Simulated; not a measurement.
**LiO$_{8}$: single-point calculation**

LiO$_{8}$ (P1, 9 atoms in the cell), computed with DFT PBE, scalar-relativistic, plane waves, PAW, spin-polarised.

The structure derives from a Materials Project entry. Figures and captions count atoms from 1; the log counts them from 0 in places.

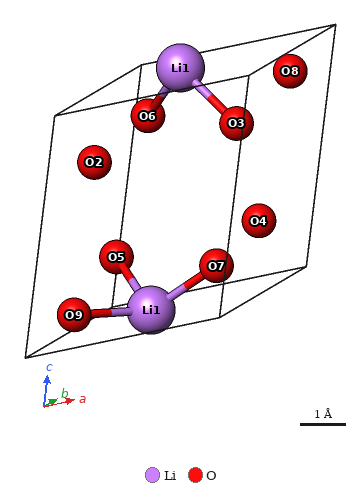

*The input geometry (ball-and-stick view of the cell of the calculation, seen slightly off an axis; atoms are numbered from 1 in the order of the input).*

Key numbers

```tsv
quantity	value
outcome	converged
space group (tolerance 0.01 Å)	P1 (1)
electrons treated	51
free energy	−4726.8720 eV
Fermi energy	1.886 eV
gap on the k-point mesh	0.04 eV
net moment of the cell	0.98 μB
integrated absolute moment	1.77 μB
pressure	−0.22 GPa
largest force (length of the vector)	1.551 eV/Å
hardware	2 threads of Arm Neoverse N1, 98 GiB of memory available, shared host
wall time	5.1 min (CPU time 9.6 min)
peak memory	0.83 GiB
```

Input
```yaml
crystal:
  lattice:
    - [4.4770192744, 0.0, 0.0]
    - [1.8985032694, 5.1900394748, 0.0]
    - [1.733982739, 1.3597942459, 5.0685020716]
  atoms:
    - { symbol: Li, position: [0.45156, 0.427483, 0.032854] }
    - { symbol: O, position: [0.155482, 0.198593, 0.740191], spin: 0.02 }
    - { symbol: O, position: [0.853967, 0.262025, 0.770946], spin: 0.02 }
    - { symbol: O, position: [0.822786, 0.760029, 0.269534], spin: 0.3 }
    - { symbol: O, position: [0.1120141628, 0.7163685143, 0.248154], spin: 0.26 }
    - { symbol: O, position: [0.163619, 0.772571, 0.810577], spin: -0.1 }
    - { symbol: O, position: [0.837798, 0.265854, 0.185722], spin: 0.11 }
    - { symbol: O, position: [0.859559, 0.836041, 0.864621], spin: -0.11 }
    - { symbol: O, position: [0.147626, 0.194699, 0.113115], spin: 0.1 }
magnetization:
  spin_polarized: true
basis:
  ecutwfc: 420
  fft_grid_basis: typed
kpoints:
  mp_grid: { grid: [6, 6, 6] }
hamiltonian:
  xc: pbe
  pseudopotentials: { kind: paw }
scf:
  occupations: { method: gaussian, width: 0.05 }
output:
  forces: true
  stress: true
  eigenvalues: true
  bader: true
  write_density: true
  volumetric_format: npy
  populations: true
```

Run as:
```bash
dft run input.yaml --threads 2 --pin off --max-ram 4096MiB --backend cpu --events-out ev --progress --plain --runs-dir out
```

The program's output
```
Engine: dft, aarch64-unknown-linux-gnu
Pseudopotentials: kind: paw
Pseudopotential: Li, paw, valence charge 3, recommended cutoff 420 eV (normal), Li.paw
Pseudopotential: O, paw, valence charge 6, recommended cutoff 420 eV (normal), O.paw
Functional definition: PBE
  parameter kappa = 0.804
  parameter beta = 0.06672455060314922
  exchange = pbe_x(kappa = kappa, mu = beta*pi^2/3)
  correlation = pbe_c(beta = beta)
Crystal: 9 atoms, lattice volume = 117.771 Å³
Basis set: ecut = 420 eV, 2307 PW (Γ), exchange–correlation on 60×80×80 points (8 copies of the dense FFT grid, shifted against one another)
Bands: 36, of which v1, the nominal top of the filled ones, is band 26 counted from 1 (25 counted from 0)
Symmetry: 1 space group operations
Space group: P1 (ITA 1), of the structure as read, at distance tolerance 4.9e-5 Å
Magnetic group: BNS 1.1 (UNI 1), of the structure as read, at distance tolerance 4.9e-5 Å
k-points: 112 of 216 (time reversal used)
Non-local potential: Li, projectors of the file, l = 0: 3, l = 1: 2, l = 2: 1
Non-local potential: O, projectors of the file, l = 0: 2, l = 1: 2, l = 2: 1
PAW form: soft (Blöchl's): semilocal exchange-correlation on the pseudo side does not see the compensation charge
PAW one-centre angular grid: Li, 110 points (default); XC on 64 Gauss nodes
PAW one-centre angular grid: O, 110 points (default); XC on 64 Gauss nodes
Initial density: superposition of atomic densities (chi_scale 0.1, normalization cell, long waves kept (reshape's long-wave potential 0.06 eV rms))
Starting moments: Σ|m| = 1.02 μB on 8 of 9 sites
Initial wavefunctions: pseudopotential atomic-orbital guess
Functional: x = pbe(κ = 0.804, μ = 0.2195149727645171), c = pbe(β = 0.06672455060314922)
SCF iter   1: F=—  HF=-4728.772732 eV  |F-HF|=—  |Δ(HF+E_count)|=         —  Δρ=5.33e-2 (↑5.33e-2 ↓5.23e-2)  dr2=9.44e0  dr2_m=2.90e-1  M=0.904 μB ∫|m|=1.202 μB  β_m=0.30  ethr=3.10e-3  ⟨swp⟩=6.5  Hψ=35036  notcnv=0  defer=11
preconditioner: auto → Kerker (q_TF=auto, 2.373 Å⁻¹)  [metal: Δε(μ)=0.000 eV  Ē_g=13.087 eV  σ=0.050 eV  W_gap=0.01  n_scr=20 (ndim 8)  ℏωp=21.9 eV  f_vac=0.130  D(μ)=2.91/eV (n_scr^D=16)]
spin=Collinear: Kerker preconditioning applied to the charge; magnetization (m = ρ↑ − ρ↓) channel mixes plain (no charge-response kernel on spin).
SCF iter   2: F=—  HF=-4727.605963 eV  |F-HF|=—  |Δ(HF+E_count)|=    1.17e0  Δρ=3.39e-2 (↑3.39e-2 ↓3.06e-2)  dr2=2.81e0  dr2_m=3.71e-2  M=0.600 μB ∫|m|=0.938 μB  β_m=0.30  ethr=3.10e-3  ⟨swp⟩=2.3  Hψ=13920  notcnv=0  defer=1060
SCF iter   3: F=—  HF=-4727.279467 eV  |F-HF|=—  |Δ(HF+E_count)|=   3.26e-1  Δρ=2.58e-2 (↑2.58e-2 ↓2.31e-2)  dr2=1.90e0  dr2_m=1.04e-1  M=0.911 μB ∫|m|=1.228 μB  β_m=0.30  ethr=3.10e-3  ⟨swp⟩=2.0  Hψ=8243  notcnv=0  defer=1060
SCF iter   4: F=—  HF=-4726.931539 eV  |F-HF|=—  |Δ(HF+E_count)|=   3.48e-1  Δρ=1.21e-2 (↑1.21e-2 ↓1.05e-2)  dr2=5.89e-1  dr2_m=8.88e-3  M=0.658 μB ∫|m|=1.016 μB  β_m=0.30  ethr=3.10e-3  ⟨swp⟩=3.0  Hψ=14066  notcnv=0  defer=1038
SCF iter   5: F=—  HF=-4726.873574 eV  |F-HF|=—  |Δ(HF+E_count)|=   5.80e-2  Δρ=7.90e-3 (↑6.05e-3 ↓7.90e-3)  dr2=1.75e-1  dr2_m=3.18e-2  M=0.853 μB ∫|m|=1.189 μB  β_m=0.30  ethr=1.16e-3  ⟨swp⟩=2.0  Hψ=9417  notcnv=0  defer=1056
SCF iter   6: F=—  HF=-4726.869143 eV  |F-HF|=—  |Δ(HF+E_count)|=   4.43e-3  Δρ=6.05e-3 (↑5.17e-3 ↓6.05e-3)  dr2=9.41e-2  dr2_m=1.97e-2  M=0.868 μB ∫|m|=1.219 μB  β_m=1.00  ethr=3.43e-4  ⟨swp⟩=1.8  Hψ=7580  notcnv=0  defer=1056
SCF iter   7: F=—  HF=-4726.858853 eV  |F-HF|=—  |Δ(HF+E_count)|=   1.03e-2  Δρ=3.28e-3 (↑3.03e-3 ↓3.28e-3)  dr2=4.40e-2  dr2_m=8.02e-4  M=0.867 μB ∫|m|=1.252 μB  β_m=1.00  ethr=1.84e-4  ⟨swp⟩=3.0  Hψ=14276  notcnv=0  defer=1050
SCF iter   8: F=—  HF=-4726.860965 eV  |F-HF|=—  |Δ(HF+E_count)|=   2.11e-3  Δρ=2.79e-3 (↑2.79e-3 ↓2.37e-3)  dr2=1.78e-2  dr2_m=3.76e-3  M=0.941 μB ∫|m|=1.349 μB  β_m=1.00  ethr=8.62e-5  ⟨swp⟩=1.6  Hψ=8555  notcnv=0  defer=1023
SCF iter   9: F=—  HF=-4726.863751 eV  |F-HF|=—  |Δ(HF+E_count)|=   2.79e-3  Δρ=2.14e-3 (↑1.88e-3 ↓2.14e-3)  dr2=1.56e-2  dr2_m=1.12e-3  M=0.966 μB ∫|m|=1.406 μB  β_m=1.00  ethr=3.49e-5  ⟨swp⟩=1.0  Hψ=7280  notcnv=0  defer=1023
SCF iter  10: F=—  HF=-4726.865464 eV  |F-HF|=—  |Δ(HF+E_count)|=   1.71e-3  Δρ=8.77e-4 (↑6.84e-4 ↓8.77e-4)  dr2=2.05e-3  dr2_m=3.09e-4  M=0.956 μB ∫|m|=1.423 μB  β_m=0.30  ethr=3.06e-5  ⟨swp⟩=1.7  Hψ=7804  notcnv=0  defer=1022
Mixer restart at iter 10: flushing history
spin-set hold released at iteration 10 (site moments contracting): the magnetisation degrees of freedom join the quasi-Newton model from the next iteration; the mixer history was flushed
SCF iter  11: F=—  HF=-4726.867341 eV  |F-HF|=—  |Δ(HF+E_count)|=   1.88e-3  Δρ=9.30e-4 (↑9.30e-4 ↓7.19e-4)  dr2=1.84e-3  dr2_m=4.71e-4  M=0.968 μB ∫|m|=1.448 μB  β_m=0.49  ethr=4.02e-6  ⟨swp⟩=1.3  Hψ=7589  notcnv=0  defer=1019
SCF iter  12: F=—  HF=-4726.869038 eV  |F-HF|=—  |Δ(HF+E_count)|=   1.70e-3  Δρ=9.30e-4 (↑8.49e-4 ↓9.30e-4)  dr2=2.06e-3  dr2_m=4.97e-4  M=0.964 μB ∫|m|=1.463 μB  β_m=0.18  ethr=3.61e-6  ⟨swp⟩=1.5  Hψ=7229  notcnv=0  defer=1019
SCF iter  13: F=—  HF=-4726.869657 eV  |F-HF|=—  |Δ(HF+E_count)|=   6.19e-4  Δρ=8.72e-4 (↑6.56e-4 ↓8.72e-4)  dr2=5.53e-4  dr2_m=5.71e-4  M=0.971 μB ∫|m|=1.488 μB  β_m=0.43  ethr=3.61e-6  ⟨swp⟩=1.0  Hψ=7030  notcnv=0  defer=1019
SCF iter  14: F=—  HF=-4726.870689 eV  |F-HF|=—  |Δ(HF+E_count)|=   1.03e-3  Δρ=1.01e-3 (↑1.01e-3 ↓4.77e-4)  dr2=5.81e-4  dr2_m=5.83e-4  M=0.978 μB ∫|m|=1.545 μB  β_m=0.65  ethr=1.08e-6  ⟨swp⟩=2.0  Hψ=10729  notcnv=0  defer=1019
SCF iter  15: F=—  HF=-4726.871422 eV  |F-HF|=—  |Δ(HF+E_count)|=   7.33e-4  Δρ=8.51e-4 (↑4.38e-4 ↓8.51e-4)  dr2=1.22e-3  dr2_m=2.31e-4  M=0.981 μB ∫|m|=1.608 μB  β_m=0.67  ethr=1.08e-6  ⟨swp⟩=2.0  Hψ=12421  notcnv=0  defer=1019
SCF iter  16: F=—  HF=-4726.871655 eV  |F-HF|=—  |Δ(HF+E_count)|=   2.33e-4  Δρ=3.39e-4 (↑3.00e-4 ↓3.39e-4)  dr2=9.86e-5  dr2_m=9.32e-5  M=0.983 μB ∫|m|=1.670 μB  β_m=0.84  ethr=1.08e-6  ⟨swp⟩=2.0  Hψ=12252  notcnv=0  defer=1019
SCF iter  17: F=—  HF=-4726.871821 eV  |F-HF|=—  |Δ(HF+E_count)|=   1.66e-4  Δρ=2.40e-4 (↑2.40e-4 ↓2.14e-4)  dr2=6.16e-5  dr2_m=4.26e-5  M=0.984 μB ∫|m|=1.713 μB  β_m=0.92  ethr=1.93e-7  ⟨swp⟩=2.0  Hψ=12993  notcnv=0  defer=1029
SCF iter  18: F=—  HF=-4726.871889 eV  |F-HF|=—  |Δ(HF+E_count)|=   6.72e-5  Δρ=2.07e-4 (↑1.87e-4 ↓2.07e-4)  dr2=6.60e-5  dr2_m=2.54e-5  M=0.984 μB ∫|m|=1.733 μB  β_m=0.96  ethr=1.21e-7  ⟨swp⟩=2.0  Hψ=12469  notcnv=0  defer=1029
SCF iter  19: F=—  HF=-4726.871930 eV  |F-HF|=—  |Δ(HF+E_count)|=   4.16e-5  Δρ=1.52e-4 (↑1.00e-4 ↓1.52e-4)  dr2=2.57e-5  dr2_m=1.23e-5  M=0.984 μB ∫|m|=1.758 μB  β_m=0.98  ethr=1.21e-7  ⟨swp⟩=2.0  Hψ=12597  notcnv=0  defer=1029
SCF iter  20: F=—  HF=-4726.871957 eV  |F-HF|=—  |Δ(HF+E_count)|=   2.70e-5  Δρ=1.60e-4 (↑1.42e-4 ↓1.60e-4)  dr2=7.25e-5  dr2_m=5.59e-6  M=0.984 μB ∫|m|=1.765 μB  β_m=0.79  ethr=5.04e-8  ⟨swp⟩=2.0  Hψ=12557  notcnv=0  defer=1029
SCF iter  21: F=—  HF=-4726.871956 eV  |F-HF|=—  |Δ(HF+E_count)|=   1.06e-6  Δρ=1.45e-4 (↑1.45e-4 ↓7.35e-5)  dr2=5.73e-5  dr2_m=3.07e-6  M=0.984 μB ∫|m|=1.771 μB  β_m=0.71  ethr=5.04e-8  ⟨swp⟩=2.0  Hψ=12548  notcnv=0  defer=1029
SCF iter  22: F=—  HF=-4726.871954 eV  |F-HF|=—  |Δ(HF+E_count)|=   2.18e-6  Δρ=1.08e-4 (↑3.78e-5 ↓1.08e-4)  dr2=2.42e-5  dr2_m=2.90e-6  M=0.984 μB ∫|m|=1.771 μB  β_m=0.73  ethr=5.04e-8  ⟨swp⟩=1.8  Hψ=8850  notcnv=0  defer=1029
SCF iter  23: F=—  HF=-4726.871957 eV  |F-HF|=—  |Δ(HF+E_count)|=   2.86e-6  Δρ=8.23e-5 (↑5.81e-5 ↓8.23e-5)  dr2=2.05e-5  dr2_m=1.63e-6  M=0.984 μB ∫|m|=1.771 μB  β_m=0.69  ethr=4.75e-8  ⟨swp⟩=1.0  Hψ=7055  notcnv=0  defer=1029
SCF iter  24: F=—  HF=-4726.871958 eV  |F-HF|=—  |Δ(HF+E_count)|=   8.23e-7  Δρ=2.96e-5 (↑2.87e-5 ↓2.96e-5)  dr2=1.87e-6  dr2_m=5.08e-7  M=0.984 μB ∫|m|=1.772 μB  β_m=0.78  ethr=4.01e-8  ⟨swp⟩=1.3  Hψ=7577  notcnv=0  defer=1029
SCF iter  25: F=—  HF=-4726.871958 eV  |F-HF|=—  |Δ(HF+E_count)|=   7.91e-7  Δρ=4.29e-5 (↑2.93e-5 ↓4.29e-5)  dr2=4.68e-6  dr2_m=5.10e-7  M=0.984 μB ∫|m|=1.773 μB  β_m=0.78  ethr=3.67e-9  ⟨swp⟩=2.1  Hψ=11522  notcnv=0  defer=1029
SCF iter  26: F=—  HF=-4726.871958 eV  |F-HF|=—  |Δ(HF+E_count)|=   4.65e-8  Δρ=1.17e-5 (↑1.03e-5 ↓1.17e-5)  dr2=2.56e-7  dr2_m=8.11e-8  M=0.984 μB ∫|m|=1.773 μB  β_m=0.89  ethr=3.67e-9  ⟨swp⟩=2.0  Hψ=11764  notcnv=0  defer=1029
SCF iter  27: F=—  HF=-4726.871958 eV  |F-HF|=—  |Δ(HF+E_count)|=   1.22e-7  Δρ=9.42e-6 (↑9.20e-6 ↓9.42e-6)  dr2=2.53e-7  dr2_m=2.93e-8  M=0.984 μB ∫|m|=1.772 μB  β_m=0.82  ethr=5.03e-10  ⟨swp⟩=2.0  Hψ=12508  notcnv=0  defer=1028
SCF iter  28: F=—  HF=-4726.871958 eV  |F-HF|=—  |Δ(HF+E_count)|=   7.74e-9  Δρ=5.10e-6 (↑4.42e-6 ↓5.10e-6)  dr2=3.55e-8  dr2_m=1.73e-8  M=0.984 μB ∫|m|=1.772 μB  β_m=0.91  ethr=1.96e-10  ⟨swp⟩=9.4  Hψ=38478  notcnv=0
SCF iter  29: F=—  HF=-4726.871958 eV  |F-HF|=—  |Δ(HF+E_count)|=   2.55e-8  Δρ=4.38e-6 (↑4.38e-6 ↓4.29e-6)  dr2=5.17e-8  dr2_m=8.14e-9  M=0.984 μB ∫|m|=1.773 μB  β_m=0.87  ethr=6.97e-11  ⟨swp⟩=3.7  Hψ=20439  notcnv=0
SCF iter  30: F=—  HF=-4726.871958 eV  |F-HF|=—  |Δ(HF+E_count)|=   4.75e-9  Δρ=3.67e-6 (↑2.71e-6 ↓3.67e-6)  dr2=3.82e-8  dr2_m=4.03e-9  M=0.984 μB ∫|m|=1.773 μB  β_m=0.88  ethr=6.97e-11  ⟨swp⟩=3.0  Hψ=20201  notcnv=0
SCF iter  31: F=—  HF=-4726.871959 eV  |F-HF|=—  |Δ(HF+E_count)|=   2.75e-8  Δρ=7.80e-6 (↑6.90e-6 ↓7.80e-6)  dr2=2.96e-7  dr2_m=2.55e-9  M=0.984 μB ∫|m|=1.773 μB  β_m=0.57  ethr=6.97e-11  ⟨swp⟩=3.1  Hψ=20136  notcnv=0  recentre
SCF iter  32: F=-4726.871958 eV  HF=-4726.871958 eV  |F-HF|=3.20e-8  |Δ(HF+E_count)|=   2.26e-8  Δρ=3.70e-6 (↑3.70e-6 ↓1.55e-6)  dr2=3.49e-8  dr2_m=2.10e-9  M=0.984 μB ∫|m|=1.773 μB  ethr=6.97e-11  ⟨swp⟩=2.0  Hψ=23225  notcnv=0
SCF 1 converged in 32 iterations: F = -4726.871958 eV  dr2 = 3.49e-8
  greatest PAW one-centre occupation: 1.000 electrons in one spin orbital (limit 2), on the Li atom at site 0 (counted from 0), in its partial waves of l = 0
```

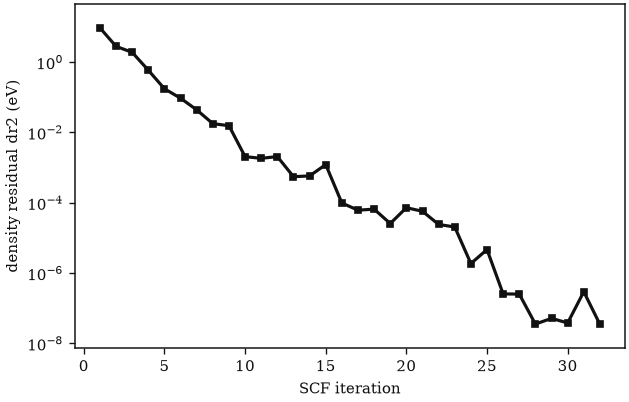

*Convergence of the self-consistent field: density residual dr2 against the SCF iteration.*

The residual falls unevenly and jumps up by a factor of two or more 4 times on the way down.

```
SCF converged after 32 iterations
Magnetization: 0.9837 μB (25.9919 up, 25.0081 down)
Absolute magnetization: 1.7748 μB (∫|ρ↑−ρ↓|, with the PAW one-centre terms)
Spin contamination: 0.1102 ħ² per cell (⟨S²⟩ above its minimum at these occupations)
Per-site moments (μB) at R_I (Å): [(0.0022863254871564134, 0.80894648683895), (0.04497553798186923, 0.5127720541187342), (0.043402924226620426, 0.5127720541187342), (0.2924578408242518, 0.4980061140923729), (0.26661250585372315, 0.4980061140923729), (-0.10378931143085487, 0.5140780973886522), (0.06706409503160625, 0.5254517683480568), (-0.11882556110264555, 0.5140780973886522), (0.06836073651897416, 0.5254517683480568)]
Free energy (F): -4726.871958 eV
Harris-Foulkes:  -4726.871958 eV  (|F-HF|=3.20e-8)
Internal energy: -4726.871059 eV  (E = F + TS)
E sigma→0 (E₀):  -4726.871509 eV
Entropy (-TS):   -0.000899 eV (-0.100 meV/atom)
Fermi energy:    1.886322 eV
--- Per-component energies (eV) ---
  E_band       = -507.608171
  E_kinetic    = 1395.056921
  E_local      = -4210.646718  (includes V_loc(G=0)·N_el)
  E_nonlocal   = 354.103792
  E_hartree    = 1496.306899
  E_xc         = -588.086612
  E_vxc        = -749.391914  (∫ρ·V_xc dr)
  E_paw        = -1277.683386  (= ΣΔE_a)
  E_vpaw       = -289.362963  (= ΣTr[D̂ρ^β])
  E_aug_tail   = 0.018619  (compensation charges beyond the density's cutoff)
  E_ewald      = -1895.940573
  E_smearing   = -0.000899  (= −TS)
  E_closure    = -0.000000  (closes the sum)
  Σ components = -4726.871958   (vs F -4726.871958, Δ=0.00e0)
--- Forces (eV/Å), atoms counted from 1 ---
  atom   1  Li     0.03597760     0.03431509     0.02968388
  atom   2  O     -0.77382392     0.25679251     0.10527510
  atom   3  O      0.77632783    -0.24204212    -0.06558064
  atom   4  O     -1.20943371     0.62301002     0.09376285
  atom   5  O      1.29559179    -0.83995197    -0.14574463
  atom   6  O     -0.55471012     0.31841635     0.25510723
  atom   7  O      0.29858162    -0.00392638    -0.22440146
  atom   8  O      0.50920687    -0.38272222    -0.15392210
  atom   9  O     -0.37769846     0.23607150     0.10583268
  max |Σ_I F_I| component: 3.72e-5 eV/Å
--- Stress (GPa, compression-positive) ---
       -0.913101       0.327499       0.423739
        0.327502       0.343309      -0.230875
        0.423739      -0.230876      -0.081093
  P = ⅓ Tr σ = -0.2170 GPa (-2.170 kbar)
--- Band table (eV; the first three rows and the last of 224) ---
  k-point 0 ↑: bands = ["-43.5258", "-25.6743", "-24.8025", "-24.0755", "-23.1559", "-13.6622", "-13.1255", "-12.5559", "-12.1520", "-7.4097", "-7.0322", "-6.8294", "-6.6680", "-6.1825", "-5.7374", "-5.5986", "-5.2926", "-3.9773", "-3.6343", "-3.5557", "-2.9610", "-0.2990", "-0.2812", "0.0975", "0.8163", "1.7386", "2.3331", "2.5336", "2.7297", "8.1255", "9.2008", "9.7371", "10.3966", "10.9544", "11.5826", "12.3521"]
  k-point 1 ↑: bands = ["-43.5258", "-25.6706", "-24.8049", "-24.0757", "-23.1591", "-13.6546", "-13.1323", "-12.5642", "-12.1466", "-7.3934", "-7.0158", "-6.8046", "-6.6074", "-6.1848", "-5.7850", "-5.5826", "-5.3049", "-3.9819", "-3.7075", "-3.5396", "-3.0313", "-0.2961", "-0.2211", "0.1372", "0.7652", "1.7356", "2.3394", "2.4924", "2.6924", "8.2100", "9.1930", "9.7478", "10.3677", "10.9328", "11.5842", "12.3000"]
  k-point 2 ↑: bands = ["-43.5258", "-25.6631", "-24.8098", "-24.0762", "-23.1657", "-13.6385", "-13.1462", "-12.5809", "-12.1360", "-7.3627", "-6.9740", "-6.7557", "-6.4615", "-6.2125", "-5.8802", "-5.5366", "-5.3376", "-3.9929", "-3.8566", "-3.5182", "-3.1683", "-0.2800", "-0.0852", "0.2049", "0.6587", "1.7283", "2.3243", "2.4137", "2.6324", "8.3689", "9.1886", "9.7787", "10.3397", "10.8202", "11.5737", "12.2789"]
  k-point 111 ↓: bands = ["-43.5219", "-25.1995", "-24.6651", "-24.2160", "-23.0409", "-13.6782", "-13.0850", "-12.2813", "-11.9863", "-7.0338", "-6.6102", "-6.4648", "-5.9324", "-5.5345", "-5.4578", "-5.2802", "-4.9442", "-4.3491", "-3.8602", "-3.5070", "-3.1564", "-0.0079", "0.2525", "0.4404", "1.4638", "1.9951", "2.2457", "2.5465", "2.7687", "7.8502", "8.5091", "8.8193", "9.7607", "11.2523", "11.3998", "12.4965"]
--- Löwdin populations: 9 sites ---
  site symbol       q [e]    m [muB]
     0     Li      2.2866     0.0008
     1      O      5.9609     0.0771
     2      O      6.0653     0.0754
     3      O      5.9400     0.5165
     4      O      6.0266     0.4816
     5      O      6.0696    -0.1806
     6      O      6.1904     0.1066
     7      O      5.9841    -0.2022
     8      O      6.1171     0.1055
  spilling = 0.007045 (of n_electrons = 51.000000)
--- Bader charges: 9 sites ---
  site symbol  charge [e]  shift [e]    m [muB]
     0     Li      0.9098     0.0006     0.0024
     1      O     -0.0142     0.0000     0.0767
     2      O     -0.1444     0.0001     0.0741
     3      O     -0.0016     0.0001     0.5130
     4      O     -0.1099     0.0000     0.4760
     5      O     -0.1476     0.0001    -0.1764
     6      O     -0.2588     0.0001     0.1069
     7      O     -0.0397     0.0000    -0.1975
     8      O     -0.1936     0.0005     0.1084
  estimated error of the sums over rays = 2.8e-4 e
```

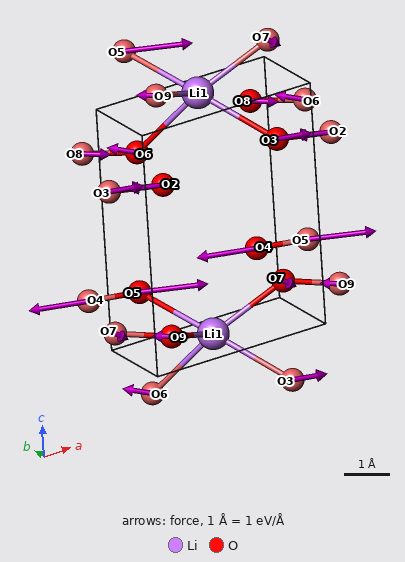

*Forces on the atoms as pink arrows (ball-and-stick view of the cell of the calculation, seen slightly off an axis; neighbours outside the cell are drawn fainter; atoms are numbered from 1 in the order of the input); the smallest are left out.*

The largest act on O5 (1.55 eV/Å); O4 (1.36 eV/Å); O2 (0.82 eV/Å); O3 (0.82 eV/Å), among others. The geometry is not a stationary point of this energy.
